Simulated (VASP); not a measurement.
# The band structure of Sn

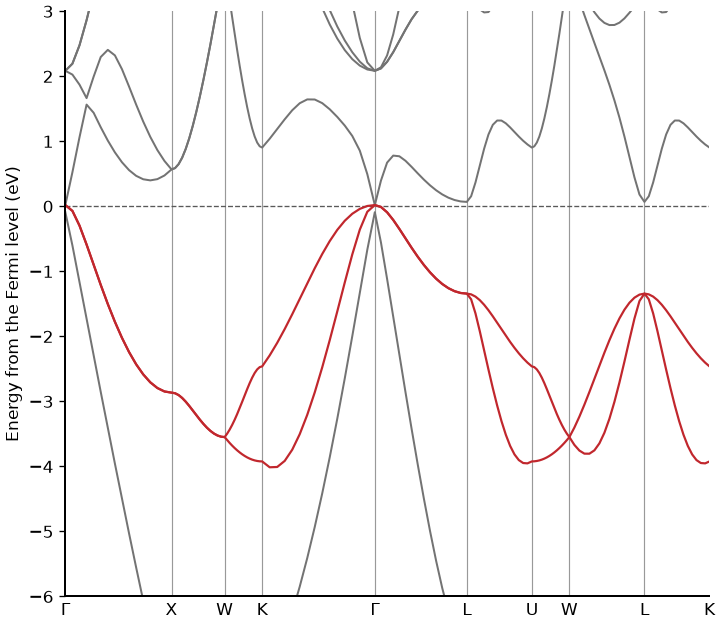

Sn, cubic, space group Fd3̄m (No. 227), a = 6.289 Å. The plot shows bands calculated in VASP with the PBEsol functional (10 × 10 × 10 k-points). Zero is the Fermi level.

Two bands cross the Fermi level on these lines, so there is no gap. The lowest of them runs from −4.01 eV between K and Γ (about 7 % of the way from K) to 0.02 eV at Γ. Another, higher up, runs from −3.55 eV at W to 0.02 eV at Γ. No spin–orbit coupling is included, which for Sn changes the bands noticeably.

Measured cost: 70 s on 2 MPI ranks of Intel Xeon Platinum 8259CL at 2.50GHz (Skylake/Cascade Lake), shared host (VASP, SCF and bands, PBEsol, Sn, 2 atoms, k-mesh 10×10×10, cutoff 400 eV).
